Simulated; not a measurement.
## Sr (Fm-3m): ballistic conductance

Wanted: the ballistic conductance of Sr (Fm-3m) along low-index directions, as a figure of merit for narrow wires.

Program: an electronic-structure code. Level of theory: plane-wave DFT, PBE, PAW files; ballistic transport by layer matching (Landauer), zero bias. Results are calculated unless marked as measured.

## Step 1: Set-up

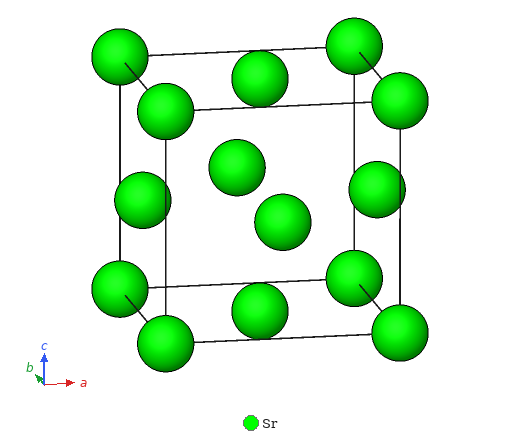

Start, viewed slightly off an axis; strontium green. This picture shows the conventional cell, with its axes. Some periodic images of atoms are drawn too.

## Step 2: The bulk crystal

A single point of the primitive cell comes first: the pressure and the density of states show where the cell and the Fermi level stand, and the states by energy give velocity sums over the whole Fermi surface.

input.yaml reads:

```yaml
crystal:
  lattice:
    - [0.0, 3.038, 3.038]
    - [3.038, 0.0, 3.038]
    - [3.038, 3.038, 0.0]
  atoms:
    - { symbol: Sr, position: [0.0, 0.0, 0.0] }
hamiltonian:
  xc: pbe
scf:
  occupations: { method: fermi_dirac, width: 0.1 }
kpoints:
  mp_grid: { grid: [12, 12, 12] }
output:
  states_by_energy: { minimum_broadening: 0.025 }
  dos: { projected: false, e_range: [-8, 6], de: 0.05 }
  forces: true
  stress: true
```

Run with:

```sh
dft run input.yaml --threads 4 --pin off --max-ram 15360MiB --backend cpu --events-out ev --progress --plain --runs-dir out
```

Numbers of over 12 decimals in the logs are rounded to 6 here.

The log of the run:

```text
Engine: dft, aarch64-unknown-linux-gnu
Pseudopotentials: kind: paw
Pseudopotential: Sr, paw, valence charge 10, recommended cutoff 420 eV (normal), Sr.paw
Functional definition: PBE
  parameter kappa = 0.804
  parameter beta = 0.066725
  exchange = pbe_x(kappa = kappa, mu = beta*pi^2/3)
  correlation = pbe_c(beta = beta)
Crystal: 1 atoms, lattice volume = 56.078 Å³
Basis set: ecut = 420 eV, 1067 PW (Γ), exchange–correlation on 60×60×60 points (8 copies of the dense FFT grid, shifted against one another)
Bands: 9, of which v1, the nominal top of the filled ones, is band 5 counted from 1 (4 counted from 0)
Symmetry: 48 space group operations
Space group: Fm-3m (ITA 225), of the structure as read, at distance tolerance 3.8e-5 Å
k-points: 72 of 1728
Non-local potential: Sr, projectors of the file, l = 0: 3, l = 1: 2, l = 2: 2
PAW form: soft (Blöchl's): semilocal exchange-correlation on the pseudo side does not see the compensation charge
PAW one-centre angular grid: Sr, 110 points (default); XC on 64 Gauss nodes
Initial density: superposition of atomic densities (neutral atoms: chi_scale 0, normalization atom), corrected by the library's trained network
Initial wavefunctions: pseudopotential atomic-orbital guess
Functional: x = pbe(κ = 0.804, μ = 0.219515), c = pbe(β = 0.066725)
SCF iter   1: F=—  HF=-3544.241232 eV  |F-HF|=—  |Δ(HF+E_count)|=         —  Δρ=7.71e-4  dr2=4.91e-4  ethr=1.77e-3  ⟨swp⟩=6.6  Hψ=5638  notcnv=0
preconditioner: auto → none  [metal: Δε(μ)=0.014 eV  Ē_g=3.467 eV  σ=0.100 eV  W_gap=0.04  n_scr=8 (ndim 8)  ℏωp=7.0 eV  f_vac=0.000  D(μ)=1.34/eV (n_scr^D=14)  sad-step TF]
SCF iter   2: F=—  HF=-3544.241835 eV  |F-HF|=—  |Δ(HF+E_count)|=   6.03e-4  Δρ=4.64e-4  dr2=2.34e-4  ethr=4.91e-6  ⟨swp⟩=3.0  Hψ=1787  notcnv=0
SCF iter   3: F=—  HF=-3544.241873 eV  |F-HF|=—  |Δ(HF+E_count)|=   3.84e-5  Δρ=1.82e-4  dr2=2.51e-5  ethr=2.34e-6  ⟨swp⟩=1.0  Hψ=648  notcnv=0
SCF iter   4: F=—  HF=-3544.241863 eV  |F-HF|=—  |Δ(HF+E_count)|=   1.03e-5  Δρ=9.47e-5  dr2=2.55e-6  ethr=2.51e-7  ⟨swp⟩=2.4  Hψ=984  notcnv=0
SCF iter   5: F=—  HF=-3544.241863 eV  |F-HF|=—  |Δ(HF+E_count)|=   7.94e-8  Δρ=2.77e-5  dr2=1.85e-7  ethr=2.55e-8  ⟨swp⟩=3.0  Hψ=1122  notcnv=0
SCF iter   6: F=-3544.241863 eV  HF=-3544.241863 eV  |F-HF|=5.96e-9  |Δ(HF+E_count)|=   5.81e-8  Δρ=6.39e-6  dr2=1.15e-8  ethr=1.00e-9  ⟨swp⟩=6.1  Hψ=3484  notcnv=0
SCF 1 converged in 6 iterations: F = -3544.241863 eV  dr2 = 1.15e-8
  greatest PAW one-centre occupation: 0.988 electrons in one spin orbital (limit 2), on the Sr atom at site 0 (counted from 0), in its partial waves of l = 0
NSCF: frozen V_eff on 8 k-points
SCF converged after 6 iterations
Free energy (F): -3544.241863 eV
Harris-Foulkes:  -3544.241863 eV  (|F-HF|=5.96e-9)
Internal energy: -3544.198081 eV  (E = F + TS)
E sigma→0 (E₀):  -3544.219972 eV
Entropy (-TS):   -0.043782 eV (-43.782 meV/atom)
Fermi energy:    4.914141 eV
--- Per-component energies (eV) ---
  E_band       = -137.880634
  E_kinetic    = 241.311396
  E_local      = -776.206127  (includes V_loc(G=0)·N_el)
  E_nonlocal   = 202.830717
  E_hartree    = 197.026155
  E_xc         = -171.159733
  E_vxc        = -159.155273  (∫ρ·V_xc dr)
  E_paw        = -2694.712234  (= ΣΔE_a)
  E_vpaw       = -40.711594  (= ΣTr[D̂ρ^β])
  E_aug_tail   = -0.000001  (compensation charges beyond the density's cutoff)
  E_ewald      = -543.288252
  E_smearing   = -0.043782  (= −TS)
  E_closure    = -0.000000  (closes the sum)
  Σ components = -3544.241863   (vs F -3544.241863, Δ=0.00e0)
--- Forces (eV/Å), atoms counted from 1 ---
  atom   1  Sr    -0.00000000    -0.00000000    -0.00000000
  max |Σ_I F_I| component: 1.36e-32 eV/Å
--- Stress (GPa, compression-positive) ---
       -0.209808      -0.000000       0.000000
        0.000000      -0.209808       0.000000
        0.000000      -0.000000      -0.209808
  P = ⅓ Tr σ = -0.2098 GPa (-2.098 kbar)
--- Band table (eV; the first three rows and the last of 72) ---
  k-point 0: bands = ["-31.6887", "-13.5815", "-13.5815", "-13.5815", "1.3214", "7.2670", "7.2670", "7.2670", "8.7053"]
  k-point 1: bands = ["-31.6879", "-13.5941", "-13.5832", "-13.5832", "1.4312", "7.0934", "7.3185", "7.3185", "8.6353"]
  k-point 2: bands = ["-31.6856", "-13.6282", "-13.5879", "-13.5879", "1.7502", "6.6812", "7.4187", "7.4187", "8.5352"]
  k-point 71: bands = ["-31.6719", "-13.7013", "-13.7013", "-13.6501", "5.0172", "5.5586", "5.5586", "7.1354", "10.0242"]
```

The job ended after 12 s (4 threads of Arm Neoverse V1, shared host; peak memory 0.61 GiB; 45 s of CPU time).

The column dr2 measures how far the density is from self-consistency, as an energy; F and HF (Harris–Foulkes) agree once it is small.

This step gave:

```
free energy             : -3544.2419 eV
energy at zero smearing : -3544.2200 eV
Fermi energy            : 4.914 eV
pressure                : -0.2098 GPa
```

The density of states has structure finer than the step of the table below, so its rows give means over 0.5 eV, whole bins alone (the curve runs from -8 to 1.65 eV). Peaks (eV: height): -0.60: 1.08, 0.45: 3.38, 0.90: 2.87.

Cut short of the highest computed levels, where the bands run out. Density of states against energy, zero at the Fermi level; means over each step:

```tsv
energy (eV)	density of states (states/eV a cell)
-4.0	0
-3.5	0.0608
-3.0	0.212
-2.5	0.324
-2.0	0.443
-1.5	0.605
-1.0	0.879
-0.5	0.987
0.0	1.10
0.5	2.23
1.0	2.33
```

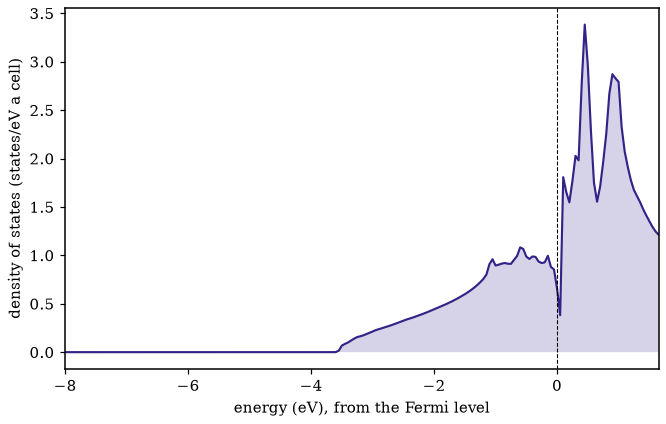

Density of states, plotted against energy.

The pressure of -0.21 GPa shows that this functional would shrink the cell, by an amount that the stiffness sets; the lattice is kept as given.

## Step 3: Current along the normal of (100)

System of this step: Sr. It takes space group Fm-3m (No. 225, cubic). Conventional cell: a = 6.076 Å, b = 6.076 Å, c = 6.076 Å, α = 90.00°, β = 90.00°, γ = 90.00°. Nearest to Sr lie 12 Sr at 4.30 Å. built on the (1 0 0) plane.

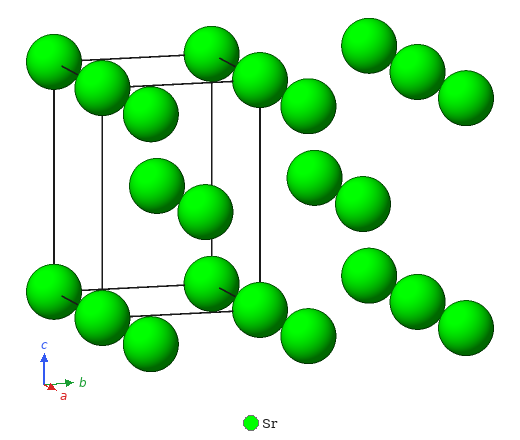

The cell of this step (strontium green). 2×2×1 cells are drawn. Some periodic images of atoms are drawn too.

input.yaml reads:

```yaml
crystal:
  lattice:
    - [4.2963808025, 0.0, 0.0]
    - [0.0, 4.2963808025, 0.0]
    - [0.0, 0.0, 6.076]
  atoms:
    - { symbol: Sr, position: [0.0, 0.0, 0.0] }
    - { symbol: Sr, position: [0.5, 0.5, 0.5] }
hamiltonian:
  xc: pbe
scf:
  occupations: { method: fermi_dirac, width: 0.1 }
kpoints:
  mp_grid: { grid: [9, 9, 7] }
output:
  transmission:
    leads: [[0, 0]]
    kmesh: [18, 18]
    e_range: [-0.27, 0.27]
    de: 0.036
```

The log of the run:

```text
[...]
Crystal: 2 atoms, lattice volume = 112.156 Å³
Basis set: ecut = 420 eV, 2173 PW (Γ)
Bands: 14, of which v1, the nominal top of the filled ones, is band 10 counted from 1 (9 counted from 0)
Symmetry: 32 space group operations
[...]
k-points: 60 of 567
[...]
SCF iter   1: F=—  HF=-7088.481926 eV  |F-HF|=—  |Δ(HF+E_count)|=         —  Δρ=7.50e-4  dr2=9.58e-4  ethr=1.77e-3  ⟨swp⟩=10.2  Hψ=14198  notcnv=0
automatic band count: the SCF goes on with 18 bands, as 14 were too few: the levels above may hold too much charge
[...]
SCF iter   2: F=—  HF=-7088.482910 eV  |F-HF|=—  |Δ(HF+E_count)|=   9.84e-4  Δρ=4.69e-4  dr2=4.69e-4  ethr=4.79e-6  ⟨swp⟩=3.2  Hψ=2395  notcnv=0
[...]
SCF iter   6: F=-7088.482967 eV  HF=-7088.482967 eV  |F-HF|=6.71e-9  |Δ(HF+E_count)|=   3.59e-8  Δρ=3.51e-6  dr2=1.69e-8  ethr=5.00e-10  ⟨swp⟩=4.8  Hψ=3972  notcnv=0
SCF 1 converged in 6 iterations: F = -7088.482967 eV  dr2 = 1.69e-8
[...]
transmission: 72 of 660 steps passed
transmission: 132 of 660 steps passed
[...]
transmission: 660 of 660 steps passed
Second SCF, for the conductance: iteration 1, dr2 1.195e-4 eV
Second SCF, for the conductance: iteration 2, dr2 6.531e-5 eV
Second SCF, for the conductance: iteration 3, dr2 5.480e-6 eV
Second SCF, for the conductance: iteration 4, dr2 5.667e-8 eV
transmission: 72 of 660 steps passed
transmission: 132 of 660 steps passed
[...]
transmission: 660 of 660 steps passed
SCF converged after 6 iterations
Free energy (F): -7088.482967 eV
[...]
Internal energy: -7088.394376 eV  (E = F + TS)
E sigma→0 (E₀):  -7088.438671 eV
Entropy (-TS):   -0.088591 eV (-44.296 meV/atom)
Fermi energy:    4.915353 eV
[...]
--- Band table (eV; the first three rows and the last of 60) ---
  k-point 0: bands = [... 6 lower, -13.5808, -13.5808, 1.3215, 4.3206, 5.3032, 5.9395, 7.2672, 7.2673, ... 4 higher]
  k-point 1: bands = [... 6 lower, -13.5841, -13.5841, 1.4292, 4.1033, 5.3683, 6.0072, 7.1035, 7.3183, ... 4 higher]
  k-point 2: bands = [... 6 lower, -13.5935, -13.5935, 1.7442, 3.5487, 5.5603, 6.2702, 6.7162, 7.4742, ... 4 higher]
  k-point 59: bands = [... 6 lower, -13.6449, -13.6437, 4.8555, 4.9820, 5.3732, 5.5120, 5.5956, 5.6357, ... 4 higher]
--- Transmission ---
  basis      : 161 plane waves across, 12 finite elements along
  points     : 55, standing for a mesh of 18 x 18
  filling    : by a second SCF (4 iterations) under fermi_dirac of width 0.025852 eV on a mesh of 18 x 18 x 52, whose Fermi level is 4.947066 eV
  energies   : 16 from -0.270000 to 0.270000 eV about the Fermi level, 0.036000 eV apart; the leads are filled to 0.000000 eV, and channels, transmission and decay are at 0.018000 eV
  crystal 0  : Sr2, at the sites [0, 0], period 6.0760 Å: whole cells are its period
    offset         : up to 0.0000 Å between an atom of the period and one for which it stands
    filled         : 0.1 meV over the level at which it is neutral
    channels       : 1.018519e0 a spin
    conductance    : 3.3671e14 S/m² at 300 K; may be off by some 0.1 % by where its bands' edges are placed, 6.7 % from the k-mesh, 0.0 % from the distance to neutral
    slowest decay  : 0.0012 /Å at (0.4444, 0.3889)
```

Elapsed: 7.7 min, on 4 threads; peak memory 2.2 GiB.

Numbers from this step:

```
free energy                                : -7088.4830 eV
energy at zero smearing                    : -7088.4387 eV
Fermi energy                               : 4.915 eV
cell area                                  : 18.46 Å²
ballistic conductance of the lead          : 3.37e14 S/m²
estimated errors of the lead's conductance : 0.1, 6.7, 0 % (band edges, k-mesh, distance from neutral)
lead conductance per cell                  : 0.8022 G₀
```

Per spin. The open channels, zone mean, lead by energy, zero at the Fermi level:

```tsv
energy (eV)	open channels, zone mean, lead
-0.270	0.809
-0.234	0.759
-0.198	0.722
-0.162	0.636
-0.126	0.660
-0.090	0.586
-0.054	0.660
-0.018	0.562
0.018	1.02
0.054	0.981
0.090	0.951
0.126	1.10
0.162	1.10
0.198	1.21
0.234	1.21
0.270	1.28
```

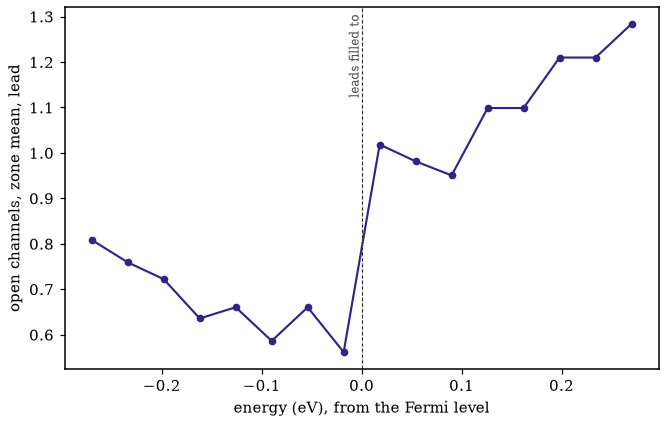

Open channels, zone mean, lead against energy.

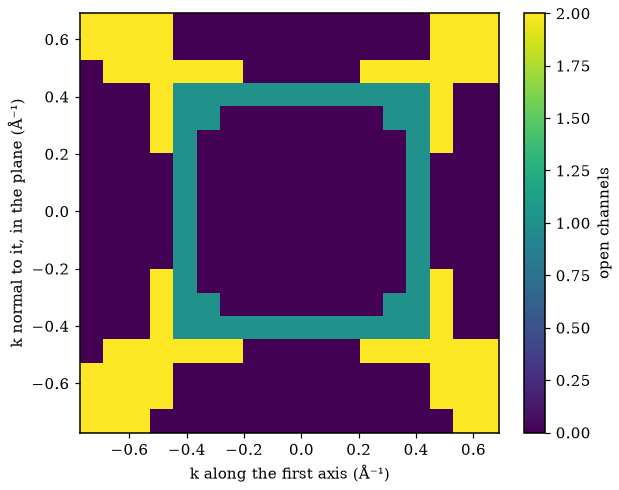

Open channels over k1 and k2. At -0.0180 eV from the Fermi level (the log's summary may quote the solved energy on the other side of it).

K parallel (0, 0); listed up to 1.5 Å⁻¹. Im kz of the slowest decaying states against energy, zero at the Fermi level:

```tsv
energy (eV)	decay 1 (Å⁻¹)	decay 2 (Å⁻¹)	decay 3 (Å⁻¹)	decay 4 (Å⁻¹)
-0.270	0.184	0.434	0.451	1.00
-0.234	0.194	0.425	0.438	0.998
-0.198	0.203	0.416	0.425	0.994
-0.162	0.212	0.406	0.411	0.990
-0.126	0.222	0.396	0.397	0.986
-0.090	0.231	0.382	0.385	0.982
-0.054	0.241	0.367	0.373	0.977
-0.018	0.253	0.351	0.359	0.973
0.018	0.267	0.334	0.342	0.969
0.054	0.293	0.313	0.316	0.964
0.090	0.297	0.301	0.960	1.17
0.126	0.276	0.299	0.956	1.17
0.162	0.254	0.297	0.951	1.16
0.198	0.229	0.295	0.947	1.16
0.234	0.202	0.292	0.942	1.15
0.270	0.170	0.290	0.938	1.15
```

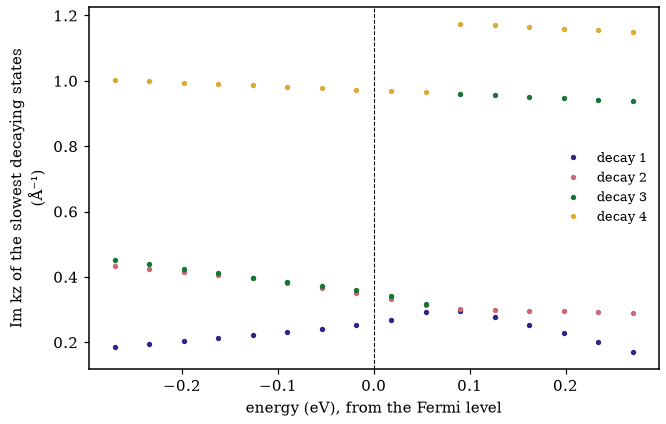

Im kz of the slowest decaying states, plotted against energy.

The program's largest error estimate for it is 6.7 %, from the k-mesh.

By hand: G/A = G0 N/A = 7.748×10⁻⁵ S × 0.8022 / 18.46×10⁻²⁰ m² = 0.337×10¹⁵ S/m², with N the thermal mean of the channels per spin.

## Step 4: Current along the normal of (110)

The cell is set up so that its first two vectors span the (110) plane. A perfect crystal passes every channel, so the count of right-moving states at the Fermi level is the result.

This run holds the same structure in another cell (b 4.296 → 6.076 Å, c 6.076 → 4.296 Å).

input.yaml reads:

```yaml
crystal:
  lattice:
    - [4.2963808025, 0.0, 0.0]
    - [0.0, 6.076, 0.0]
    - [0.0, 0.0, 4.2963808025]
  atoms:
    - { symbol: Sr, position: [0.0, 0.0, 0.0] }
    - { symbol: Sr, position: [0.5, 0.5, 0.5] }
hamiltonian:
  xc: pbe
scf:
  occupations: { method: fermi_dirac, width: 0.1 }
kpoints:
  mp_grid: { grid: [9, 7, 9] }
output:
  transmission:
    leads: [[0, 0]]
    kmesh: [18, 12]
    e_range: [-0.27, 0.27]
    de: 0.036
```

The log of the run:

```text
[...]
Crystal: 2 atoms, lattice volume = 112.156 Å³
Basis set: ecut = 420 eV, 2173 PW (Γ)
Bands: 14, of which v1, the nominal top of the filled ones, is band 10 counted from 1 (9 counted from 0)
Symmetry: 32 space group operations
[...]
k-points: 60 of 567
[...]
SCF iter   1: F=—  HF=-7088.481862 eV  |F-HF|=—  |Δ(HF+E_count)|=         —  Δρ=7.54e-4  dr2=9.62e-4  ethr=1.77e-3  ⟨swp⟩=10.2  Hψ=14208  notcnv=0
[...]
SCF iter   6: F=-7088.482967 eV  HF=-7088.482967 eV  |F-HF|=8.07e-9  |Δ(HF+E_count)|=   4.49e-8  Δρ=3.63e-6  dr2=1.86e-8  ethr=5.00e-10  ⟨swp⟩=4.7  Hψ=3854  notcnv=0
SCF 1 converged in 6 iterations: F = -7088.482967 eV  dr2 = 1.86e-8
[...]
transmission: 56 of 560 steps passed
transmission: 112 of 560 steps passed
[...]
transmission: 560 of 560 steps passed
Second SCF, for the conductance: iteration 1, dr2 1.241e-4 eV
Second SCF, for the conductance: iteration 2, dr2 6.793e-5 eV
Second SCF, for the conductance: iteration 3, dr2 5.793e-6 eV
Second SCF, for the conductance: iteration 4, dr2 5.751e-8 eV
transmission: 56 of 560 steps passed
transmission: 112 of 560 steps passed
[...]
transmission: 560 of 560 steps passed
SCF converged after 6 iterations
Free energy (F): -7088.482967 eV
[...]
Internal energy: -7088.394376 eV  (E = F + TS)
E sigma→0 (E₀):  -7088.438671 eV
Entropy (-TS):   -0.088591 eV (-44.296 meV/atom)
Fermi energy:    4.915355 eV
[...]
--- Band table (eV; the first three rows and the last of 60) ---
  k-point 0: bands = [... 6 lower, -13.5808, -13.5808, 1.3215, 4.3206, 5.3032, 5.9395, 7.2672, 7.2673, ... 4 higher]
  k-point 1: bands = [... 6 lower, -13.5853, -13.5819, 1.4514, 4.4373, 5.3180, 5.8869, 7.0685, 7.3178, ... 4 higher]
  k-point 2: bands = [... 6 lower, -13.5975, -13.5853, 1.8285, 4.7581, 5.2361, 5.7744, 6.6354, 7.3305, ... 4 higher]
  k-point 59: bands = [... 6 lower, -13.6449, -13.6437, 4.8555, 4.9820, 5.3732, 5.5120, 5.5956, 5.6357, ... 4 higher]
--- Transmission ---
  basis      : 235 plane waves across, 8 finite elements along
  points     : 70, standing for a mesh of 18 x 12
[...]
crystal 0  : Sr2, at the sites [0, 0], period 4.2964 Å: whole cells are its period
[...]
filled         : 0.1 meV over the level at which it is neutral
    channels       : 1.231481e0 a spin
[...]
slowest decay  : 0.0023 /Å at (0.2778, 0.1667)
```

Elapsed: 16 min, on 4 threads; peak memory 1.6 GiB; 52 min of CPU time.

This step gave:

```
cell area                                  : 26.10 Å²
ballistic conductance of the lead          : 2.95e14 S/m²
estimated errors of the lead's conductance : 0.1, 9.5, 0.1 % (band edges, k-mesh, distance from neutral)
lead conductance per cell                  : 0.9929 G₀
```

Per spin. Open channels, zone mean, lead against energy, zero at the Fermi level:

```tsv
energy (eV)	open channels, zone mean, lead
-0.270	1.12
-0.234	1.06
-0.198	1.04
-0.162	0.972
-0.126	0.898
-0.090	0.898
-0.054	0.824
-0.018	0.731
0.018	1.23
0.054	1.14
0.090	1.17
0.126	1.24
0.162	1.41
0.198	1.43
0.234	1.48
0.270	1.56
```

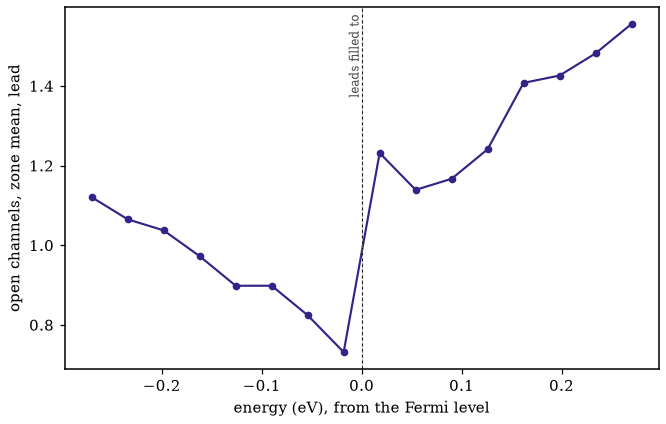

Open channels, zone mean, lead, plotted against energy.

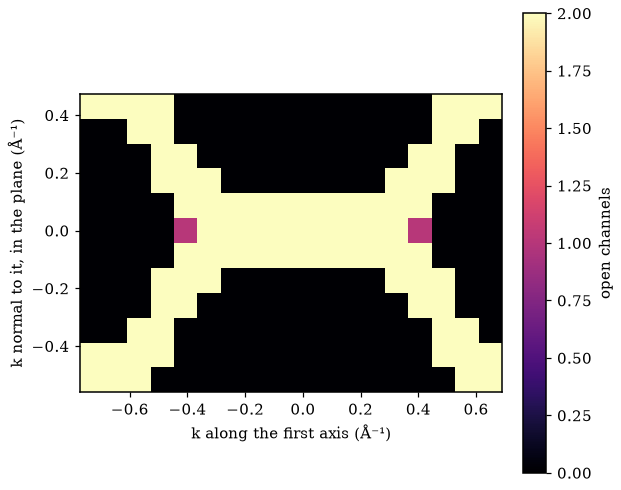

Open channels over k1 and k2. At -0.0180 eV from the Fermi level (the log's summary may quote the solved energy on the other side of it).

K parallel (0, 0); listed up to 1.5 Å⁻¹. Im kz of the slowest decaying states against energy, zero at the Fermi level:

```tsv
energy (eV)	decay 1 (Å⁻¹)	decay 2 (Å⁻¹)	decay 3 (Å⁻¹)	decay 4 (Å⁻¹)
-0.270	0.460	0.562	0.723	0.814
-0.234	0.450	0.554	0.719	0.809
-0.198	0.439	0.545	0.714	0.805
-0.162	0.429	0.536	0.710	0.800
-0.126	0.418	0.527	0.705	0.796
-0.090	0.406	0.517	0.701	0.792
-0.054	0.394	0.508	0.696	0.787
-0.018	0.382	0.498	0.692	0.782
0.018	0.0216	0.368	0.488	0.687
0.054	0.0280	0.354	0.477	0.682
0.090	0.0289	0.339	0.466	0.677
0.126	0.0244	0.322	0.455	0.673
0.162	0.00634	0.304	0.443	0.668
0.198	0.283	0.431	0.663	0.755
0.234	0.258	0.418	0.658	0.750
0.270	0.228	0.405	0.653	0.745
```

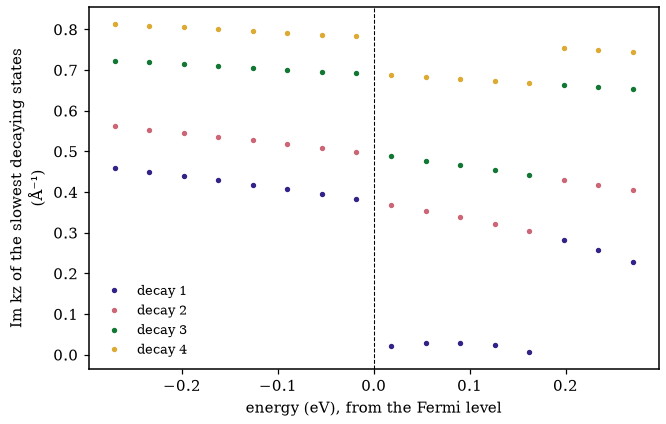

Im kz of the slowest decaying states against energy.

The ballistic conductance of the lead is 2.9e14 S/m², 12 % under the 3.4e14 S/m² of the last finished run, no more than the error estimates, leads' steps apart, of 6.7 and 9.5 % together.

[end of part 1 of 2]

[Logs are printed without paths, hosts, clocks, repeated set-up lines and the standing remarks that a program may print on its own settings, such as how far it seeks lower states.]

[Hosts, paths, dates, database ids (printed as entryN), source tags and the programs' standing remarks are cut or masked in the printed files.]
